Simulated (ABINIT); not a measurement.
## AgI (F-43m): ε∞ against volume

The cell of AgI (F-43m) is scaled evenly and the response computed anew at each volume, on one mesh.

Cell: a, b, c = 4.577, 4.577, 4.577 Å (primitive vectors), 2 atoms.

Method: ABINIT 10.8.3, PBE, independent particles, k-mesh 9×9×9, Lorentzian half width 0.04 eV.

Launch of the response step: `optic optic.abi`. The series took 9.1 min in all, its band step included, on 4 threads of Intel(R) Xeon(R) Processor @ 2.70GHz (shared host).

```
V/V₀  V (Å³, primitive cell)     ε∞
0.94                   63.74      ?
0.97                   65.77  5.798
1.00                   67.80  5.688
1.03                   69.84  5.579
1.06                   71.87  5.477
```

For small changes the quantity should be close to linear in ln V.

Working, on the rows shown:

| x = ln(V/V₀) | y = ε∞ |
| --- | --- |
| -0.0304592 | 5.798 |
| 0 | 5.688 |
| 0.0295588 | 5.579 |
| 0.0582689 | 5.477 |

Means: x̄ = 0.014342, ȳ = 5.6355. Σ(x − x̄)(y − ȳ) = -0.01586, Σ(x − x̄)² = 0.004374. Slope = -0.01586 / 0.004374 = -3.625; intercept = ȳ − slope · x̄ = 5.6875. The line misses the rows shown by at most 0.0013.

Q: What does the fit predict for the withheld row, and how well does it do?

A: At x = -0.061875 the line gives y = 5.9118. The run gave 5.920, so the extrapolation is off by 0.0082, 1.9 % of the range in the table.

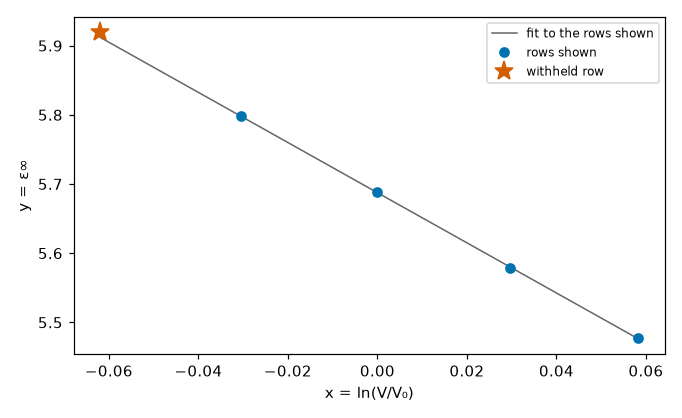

Between the rows on either side of x = 0 the slope is (5.579 − 5.798) / (0.029559 − (-0.030459)) = -3.649. So d ln ε∞/d ln V = -0.64 at V₀: ε∞ rises under slight compression. Fixed polarisabilities with Lorentz local fields (Clausius-Mossotti) would give −(ε − 1)(ε + 2)/3ε = -2.11, so the polarisability itself falls as the cell is compressed. The cell comes from an older database entry, whose edges can be off by a per cent or so. Excitons are left out and so are local fields; PBE gaps are as a rule too small. The values come from a sum over the points of one k-mesh and carry its error, which grows as the direct gap shrinks. Spin-orbit coupling is left out.

[Logs are printed without paths, hosts, clocks, repeated set-up lines and the standing remarks that a program may print on its own settings, such as how far it seeks lower states.]
